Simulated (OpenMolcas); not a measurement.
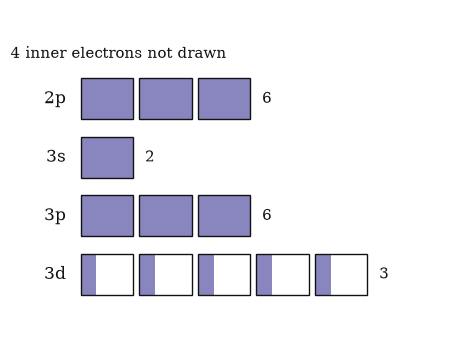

Figure 1. The outer shells of the leading configuration of the lowest level: a box for each of the 2l + 1 orbitals, shaded by the share of the shell that is filled, with the electron count at the right.

**Multiconfigurational calculation for Mn⁴⁺**

- system: Mn⁴⁺, among 2 point charges of −2 e at 1.62 Å, linear (D∞h), whose field is part of the energies.
- method: state-averaged CASSCF, active space 3 electrons in the shell 3d, basis ANO-RCC-VDZP, DKH2 scalar Hamiltonian, spin-orbit coupling by RASSI with atomic mean-field integrals (OpenMolcas)

**Summary**

- outcome: converged
- energy of the lowest spin-free term: −1158.82112 hartree
- energy of the lowest spin-orbit level: −1158.82265 hartree
- largest spread among components of a term: 0.0 cm⁻¹
- hardware: 1 CPU thread, shared host
- wall time: 11 s

**Notes**

Without dynamic correlation the splittings between terms come out too large, often by 20 to 50 %. Caveats: point charges lack covalency, field too small at true ligand charges.

**Input file**
```
&GATEWAY
Coord
1

Mn 0.0 0.0 0.0
Basis=ANO-RCC-VDZP
Group=XYZ
NoMove
AngMom=0.0 0.0 0.0
AMFI
XField
1 Angstrom 0
0.000000 0.000000 1.620000 -2.000000
&SEWARD
&RASSCF
FileOrb=start.orb
Symmetry=1
Spin=4
nActEl=3 0 0
Inactive=3 6
Ras2=5 0
CIRoot=10 10 1
SDav=10
CIMx=300
Iter=120 100
PrWF=0.3
OrbListing=Nothing
MaxOrb=0
>>> COPY $Project.JobIph JOB001
&RASSCF
FileOrb=start.orb
Symmetry=1
Spin=2
nActEl=3 0 0
Inactive=3 6
Ras2=5 0
CIRoot=40 40 1
SDav=40
CIMx=300
Iter=120 100
PrWF=0.3
OrbListing=Nothing
MaxOrb=0
>>> COPY $Project.JobIph JOB002
&RASSI
NrOfJobIphs=2 10 40
1 2 3 4 5 6 7 8 9 10
1 2 3 4 5 6 7 8 9 10 11 12 13 14 15 16 17 18 19 20 21 22 23 24 25 26 27
28 29 30 31 32 33 34 35 36 37 38 39 40
IphNames
JOB001
JOB002
EJob
SpinOrbit
DIPRint=1.0
SOCoupling=1000.0
Subsets=2
Property=9
'ANGMOM' 1 'ANGMOM' 2 'ANGMOM' 3 'MLTPL  1' 1 'MLTPL  1' 2 'MLTPL  1' 3
'AMFI' 1 'AMFI' 2 'AMFI' 3
SOProperty=3
'ANGMOM' 1 'ANGMOM' 2 'ANGMOM' 3
```

The file start.orb holds starting orbitals from an earlier step. A driver script formed the levels outside the program, from RASSI's spin-orbit matrix and the active-space energies, averaged over the components of each term or state.

**Output (extracts)**
```
--- SEWARD ---
Basis set label: MN.ANO-RCC...5S4P2D1F.

      Electronic valence basis set:
      ------------------
      Associated Effective Charge  25.000000 au
      Associated Actual Charge     25.000000 au
      Nuclear Model: Point charge

      Shell  nPrim  nBasis  Cartesian Spherical Contaminant
         s      21       5        X
         p      15       4        X
         d      10       2                 X
         f       6       1                 X
                  Relativistic Douglas-Kroll-Hess integrals:
                    - DKH order of Hamiltonian: 2
                    - DKH order of Properties : 0
                  Atomic mean-field integrals
--- RASSCF ---
Wave function specifications:
      -----------------------------

      Number of closed shell electrons          18
      Number of electrons in active shells       3
      Max number of holes in RAS1 space          0
      Max nr of electrons in RAS3 space          0
      Number of inactive orbitals                9
      Number of active orbitals                  5
      Number of secondary orbitals              20
      Spin quantum number                      1.5
      State symmetry                             1
Orbital specifications:
      -----------------------

      Symmetry species                           1   2
                                                ag  au
      Frozen orbitals                            0   0
      Inactive orbitals                          3   6
      Active orbitals                            5   0
      RAS1 orbitals                              0   0
      RAS2 orbitals                              5   0
      RAS3 orbitals                              0   0
      Secondary orbitals                         7  13
      Deleted orbitals                           0   0
      Number of basis functions                 15  19
      Number of CSFs                            10
      Number of root(s) required                10
      Iter CI   SX   CI       RASSCF       Energy    max ROT     max BLB   max BLB  Level Ln srch  Step   QN
          iter iter root      energy       change     param      element    value   shift minimum  type update
 Nr of preliminary CI iterations:   1
      Total energies have been shifted. Add                -1000.00 au
        1   1    8    0  -158.34882847    0.00E+00  -2.50E-01*   6  12 2 -6.59E-01*  0.00   0.00    SX    NO
        2   1    7    0  -158.74822483   -3.99E-01*  5.28E-02    4  10 2  2.13E-01*  0.00   0.00    SX    NO
        3   1    7    0  -158.76112340   -1.29E-02* -4.13E-02    6  12 2 -5.09E-02*  0.00   0.00    SX    NO
        4   1    7    0  -158.76336387   -2.24E-03*  2.70E-02    4  10 2  2.68E-02*  0.00   0.00    SX    NO
        5   1    6    0  -158.76385293   -4.89E-04*  1.16E-02    6  12 2 -1.30E-02*  0.00   0.64    QN   YES
        6   1    5    0  -158.76407009   -2.17E-04*  9.18E-04    6  12 2 -8.51E-04*  0.00   1.04    QN   YES
        7   1    5    0  -158.76407091   -8.22E-07*  3.91E-04    6  10 1 -2.85E-04*  0.00   0.68    QN   YES
        8   1    4    0  -158.76407118   -2.63E-07*  1.60E-05    5  11 2  9.69E-06   0.00   0.99    QN   YES
        9   1    3    0  -158.76407118   -2.11E-10   9.85E-07    6  12 2 -1.07E-06   0.00   0.94    QN   YES
      Convergence after  9 iterations
       10   1    3    0  -158.76407118   -1.36E-12   9.85E-07    6  12 2 -1.02E-07   0.00   0.94    QN   YES
      Natural orbitals and occupation numbers for root  1
      sym 1:   0.901039   0.901039   0.098961   0.098961   1.000000
      Natural orbitals and occupation numbers for root  2
      sym 1:   0.901039   0.098961   0.098961   0.901039   1.000000
      Natural orbitals and occupation numbers for root  3
      sym 1:   0.956596   0.043404   1.000000   0.043404   0.956596
::    RASSCF root number  1 Total energy:  -1158.82112495
::    RASSCF root number  2 Total energy:  -1158.82112495
::    RASSCF root number  3 Total energy:  -1158.81129889
::    RASSCF root number  4 Total energy:  -1158.79969493
::    RASSCF root number  5 Total energy:  -1158.79969493
::    RASSCF root number  6 Total energy:  -1158.76756524
::    RASSCF root number  7 Total energy:  -1158.76756524
::    RASSCF root number  8 Total energy:  -1158.70931150
::    RASSCF root number  9 Total energy:  -1158.70931150
::    RASSCF root number 10 Total energy:  -1158.63401965
--- RASSCF ---
Wave function specifications:
      -----------------------------

      Number of closed shell electrons          18
      Number of electrons in active shells       3
      Max number of holes in RAS1 space          0
      Max nr of electrons in RAS3 space          0
      Number of inactive orbitals                9
      Number of active orbitals                  5
      Number of secondary orbitals              20
      Spin quantum number                      0.5
      State symmetry                             1
Orbital specifications:
      -----------------------

      Symmetry species                           1   2
                                                ag  au
      Frozen orbitals                            0   0
      Inactive orbitals                          3   6
      Active orbitals                            5   0
      RAS1 orbitals                              0   0
      RAS2 orbitals                              5   0
      RAS3 orbitals                              0   0
      Secondary orbitals                         7  13
      Deleted orbitals                           0   0
      Number of basis functions                 15  19
      Number of CSFs                            40
      Number of root(s) required                40
      Iter CI   SX   CI       RASSCF       Energy    max ROT     max BLB   max BLB  Level Ln srch  Step   QN
          iter iter root      energy       change     param      element    value   shift minimum  type update
 Nr of preliminary CI iterations:   1
      Total energies have been shifted. Add                -1000.00 au
        1   1    7    0  -158.63147390    0.00E+00  -1.59E-02    6  13 1 -1.21E-02*  0.00   0.00    SX    NO
        2   1    6    0  -158.63215768   -6.84E-04*  6.75E-03    6  12 2 -1.28E-02*  0.00   0.00    SX    NO
        3   1    6    0  -158.63224914   -9.15E-05*  3.76E-03    6  12 2  5.28E-03*  0.00   0.00    SX    NO
        4   1    6    0  -158.63226993   -2.08E-05*  2.06E-03    6  12 2 -2.59E-03*  0.00   0.00    SX    NO
        5   1    6    0  -158.63227496   -5.03E-06*  7.37E-04    6  12 2  1.25E-03*  0.00   0.67    QN   YES
        6   1    4    0  -158.63227658   -1.62E-06*  2.57E-05    6  10 1 -1.15E-05   0.00   1.00    QN   YES
        7   1    4    0  -158.63227658   -3.55E-10   7.92E-06    6  10 1  5.09E-06   0.00   0.69    QN   YES
      Convergence after  7 iterations
        8   1    4    0  -158.63227658   -8.62E-11   7.92E-06    6  12 2  2.15E-08   0.00   0.69    QN   YES
      Natural orbitals and occupation numbers for root  1
      sym 1:   1.000000   0.500000   0.000000   0.500000   1.000000
      Natural orbitals and occupation numbers for root  2
      sym 1:   1.000000   0.500000  -0.000000   0.500000   1.000000
      Natural orbitals and occupation numbers for root  3
      sym 1:   0.885648   0.500000   0.228705   0.500000   0.885648
::    RASSCF root number  1 Total energy:  -1158.73205401
::    RASSCF root number  2 Total energy:  -1158.73205401
::    RASSCF root number  3 Total energy:  -1158.72524255
::    RASSCF root number  4 Total energy:  -1158.72524255
::    RASSCF root number  5 Total energy:  -1158.72312460
::    RASSCF root number  6 Total energy:  -1158.72312460
::    RASSCF root number  7 Total energy:  -1158.72238759
::    RASSCF root number  8 Total energy:  -1158.72238759
::    RASSCF root number  9 Total energy:  -1158.71575644
::    RASSCF root number 10 Total energy:  -1158.71575644
::    RASSCF root number 11 Total energy:  -1158.70230704
::    RASSCF root number 12 Total energy:  -1158.70230704
::    RASSCF root number 13 Total energy:  -1158.69877253
::    RASSCF root number 14 Total energy:  -1158.69338474
::    RASSCF root number 15 Total energy:  -1158.68574606
::    RASSCF root number 16 Total energy:  -1158.68574606
::    RASSCF root number 17 Total energy:  -1158.67742109
::    RASSCF root number 18 Total energy:  -1158.67608049
::    RASSCF root number 19 Total energy:  -1158.67608049
::    RASSCF root number 20 Total energy:  -1158.65459365
::    RASSCF root number 21 Total energy:  -1158.65374034
::    RASSCF root number 22 Total energy:  -1158.65374034
::    RASSCF root number 23 Total energy:  -1158.64609914
::    RASSCF root number 24 Total energy:  -1158.64609914
::    RASSCF root number 25 Total energy:  -1158.63432410
::    RASSCF root number 26 Total energy:  -1158.63432410
::    RASSCF root number 27 Total energy:  -1158.63117731
::    RASSCF root number 28 Total energy:  -1158.63117731
::    RASSCF root number 29 Total energy:  -1158.58575553
::    RASSCF root number 30 Total energy:  -1158.58575553
--- RASSI ---
SPIN-FREE ENERGIES:
  (Shifted by EMIN (a.u.) =      -1158.8211249541)

 SF State       Relative EMIN(au)   Rel lowest level(eV)    D:o, cm**(-1)      L_eff

     1             0.0000000000        0.0000000000              0.0000         2.7
     2             0.0000000000        0.0000000000              0.0000         2.7
     3             0.0098260643        0.2673808306           2156.5718         2.9
     4             0.0214300258        0.5831407102           4703.3470         3.0
     5             0.0214300258        0.5831407102           4703.3470         3.0
     6             0.0535597143        1.4574340724          11754.9985         3.0
     7             0.0535597143        1.4574340724          11754.9985         3.0
    11             0.0890709463        2.4237439240          19548.8131         5.0
    12             0.0890709463        2.4237439240          19548.8131         5.0
    13             0.0958824018        2.6090930698          21043.7548         4.1
    14             0.0958824018        2.6090930698          21043.7548         4.1
    15             0.0980003553        2.6667255198          21508.5918         4.1
    16             0.0980003553        2.6667255198          21508.5918         4.1
    17             0.0987373682        2.6867806641          21670.3475         4.0
    18             0.0987373682        2.6867806641          21670.3475         4.0
    19             0.1053685113        2.8672232581          23125.7152         2.5
    20             0.1053685113        2.8672232581          23125.7152         2.5
     9             0.1118134549        3.0425991079          24540.2168         1.5
     8             0.1118134549        3.0425991079          24540.2168         1.5
    21             0.1188179139        3.2332001477          26077.5178         3.7
    22             0.1188179139        3.2332001477          26077.5178         3.7
    23             0.1223524222        3.3293790194          26853.2528         3.6
    24             0.1277402123        3.4759882556          28035.7360         1.2
    25             0.1353788984        3.6838474946          29712.2338         4.9
    26             0.1353788984        3.6838474946          29712.2338         4.9
    27             0.1437038660        3.9103814020          31539.3530         2.5
    28             0.1450444664        3.9468609981          31833.5808         3.0
    29             0.1450444664        3.9468609981          31833.5808         3.0
    30             0.1665313049        4.5315476593          36549.3967         4.6
    31             0.1673846184        4.5547675028          36736.6774         4.7
    32             0.1673846184        4.5547675028          36736.6774         4.7
    33             0.1750258154        4.7626950671          38413.7263         3.9
    34             0.1750258154        4.7626950671          38413.7263         3.9
    35             0.1868008530        5.0831101620          40998.0484         2.6
    36             0.1868008530        5.0831101620          40998.0484         2.6
    10             0.1871053069        5.0913947742          41064.8683         1.2
    37             0.1899476479        5.1687388124          41688.6900         4.4
    38             0.1899476479        5.1687388124          41688.6900         4.4
    39             0.2353694277        6.4047284071          51657.6184         3.2
    40             0.2353694277        6.4047284071          51657.6184         3.2
Eigenvalues of complex Hamiltonian:
   -----------------------------------
  (Shifted by EMIN (a.u.) =      -1158.8211249541)

 SO State       Relative EMIN(au)   Rel lowest level(eV)    D:o, cm**(-1)     J-value

     1            -0.0015242688        0.0000000000              0.0000         2.3
     2            -0.0015242688        0.0000000000              0.0000         2.3
     3            -0.0007450375        0.0212039657            171.0215         2.9
     4            -0.0007450375        0.0212039657            171.0215         2.9
     5            -0.0002739041        0.0340241590            274.4233         2.7
     6            -0.0002739041        0.0340241590            274.4233         2.7
     7             0.0007958020        0.0631323448            509.1967         2.7
     8             0.0007958020        0.0631323448            509.1967         2.7
     9             0.0100955657        0.3161918064           2550.2589         3.4
    10             0.0100955657        0.3161918064           2550.2589         3.4
    11             0.0104123225        0.3248111971           2619.7790         3.8
    12             0.0104123225        0.3248111971           2619.7790         3.8
    13             0.0195996205        0.5748103105           4636.1578         2.7
    14             0.0195996205        0.5748103105           4636.1578         2.7
    15             0.0208223207        0.6080816784           4904.5095         3.0
    16             0.0208223207        0.6080816784           4904.5095         3.0
    17             0.0220117291        0.6404471311           5165.5545         2.9
    18             0.0220117291        0.6404471311           5165.5545         2.9
    19             0.0231727570        0.6720403083           5420.3706         2.6
    20             0.0231727570        0.6720403083           5420.3706         2.6
    21             0.0506632672        1.4200952018          11453.8402         1.8
    22             0.0506632672        1.4200952018          11453.8402         1.8
    23             0.0526316196        1.4736567973          11885.8436         2.2
    24             0.0526316196        1.4736567973          11885.8436         2.2
    25             0.0544850131        1.5240902054          12292.6165         2.2
    26             0.0544850131        1.5240902054          12292.6165         2.2
    27             0.0562287644        1.5715400954          12675.3257         1.7
    28             0.0562287644        1.5715400954          12675.3257         1.7
    29             0.0873076802        2.4172404775          19496.3593         1.8
    30             0.0873076802        2.4172404775          19496.3593         1.8
    31             0.0900385752        2.4915519145          20095.7214         1.9
    32             0.0900385752        2.4915519145          20095.7214         1.9
    33             0.0942001692        2.6047946568          21009.0858         2.5
    34             0.0942001692        2.6047946568          21009.0858         2.5
    35             0.0949667585        2.6256546155          21177.3327         2.8
    36             0.0949667585        2.6256546155          21177.3327         2.8
    37             0.0986501600        2.7258850741          21985.7458         2.7
    38             0.0986501600        2.7258850741          21985.7458         2.7
    39             0.0990050289        2.7355415507          22063.6306         3.8
    40             0.0990050289        2.7355415507          22063.6306         3.8
    41             0.0994062666        2.7464597850          22151.6921         2.1
Weights of the five most important spin-orbit-free states for each spin-orbit state.

 SO State  Total energy (au)           Spin-free states, spin, and weights
 -------------------------------------------------------------------------------------------------------
    1        -0.001524       1 1.5  0.4726    2 1.5  0.4726    3 1.5  0.0525    4 1.5  0.0008    5 1.5  0.0008
    2        -0.001524       2 1.5  0.4726    1 1.5  0.4726    3 1.5  0.0525    5 1.5  0.0008    4 1.5  0.0008
    3        -0.000745       1 1.5  0.4944    2 1.5  0.4944    3 1.5  0.0057    4 1.5  0.0024    5 1.5  0.0024
    4        -0.000745       2 1.5  0.4944    1 1.5  0.4944    3 1.5  0.0057    4 1.5  0.0024    5 1.5  0.0024
    5        -0.000274       2 1.5  0.4799    1 1.5  0.4799    3 1.5  0.0315    5 1.5  0.0039    4 1.5  0.0039
    6        -0.000274       1 1.5  0.4799    2 1.5  0.4799    3 1.5  0.0315    5 1.5  0.0039    4 1.5  0.0039
    7         0.000796       2 1.5  0.4969    1 1.5  0.4969    4 1.5  0.0028    5 1.5  0.0028   17 0.5  0.0002
    8         0.000796       1 1.5  0.4969    2 1.5  0.4969    4 1.5  0.0028    5 1.5  0.0028   17 0.5  0.0002
    9         0.010096       3 1.5  0.9678    2 1.5  0.0154    1 1.5  0.0154    4 1.5  0.0004    5 1.5  0.0004
   10         0.010096       3 1.5  0.9678    2 1.5  0.0154    1 1.5  0.0154    5 1.5  0.0004    4 1.5  0.0004
   11         0.010412       3 1.5  0.9407    1 1.5  0.0288    2 1.5  0.0288   23 0.5  0.0006    4 1.5  0.0005
   12         0.010412       3 1.5  0.9407    2 1.5  0.0288    1 1.5  0.0288   23 0.5  0.0006    4 1.5  0.0005
```

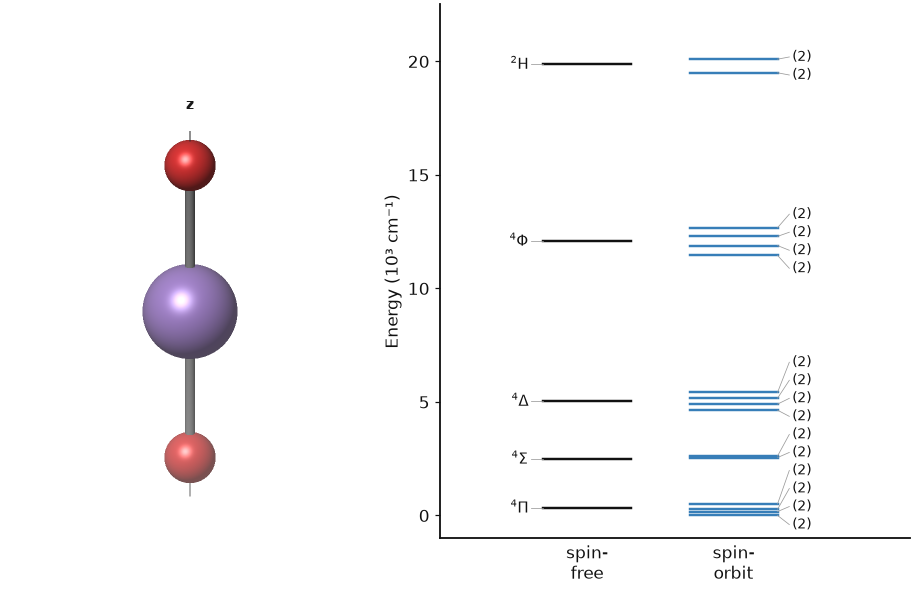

Figure 2. Mn⁴⁺ (3d³) among 2 point charges of −2 e at 1.62 Å, arranged as: linear (D∞h), with its levels. Labels give the representation in O, Td, D4 or D3 as the site allows (double group for half-integer spin) where it could be assigned and, in brackets, the degeneracy; spin-free states, where drawn, share the zero of the spin-orbit levels. The ground level is a Kramers doublet, 100 % from states of spin multiplicity 4. Its principal g values are 2.19, 2.19 and 2.86. The next level lies at 171 cm⁻¹. The lowest spin-free state is ⁴Π; of the same spin there follow at 2,160 cm⁻¹ (⁴Σ), 4,700 cm⁻¹ (⁴Δ) and 11,800 cm⁻¹ (⁴Φ) above it.
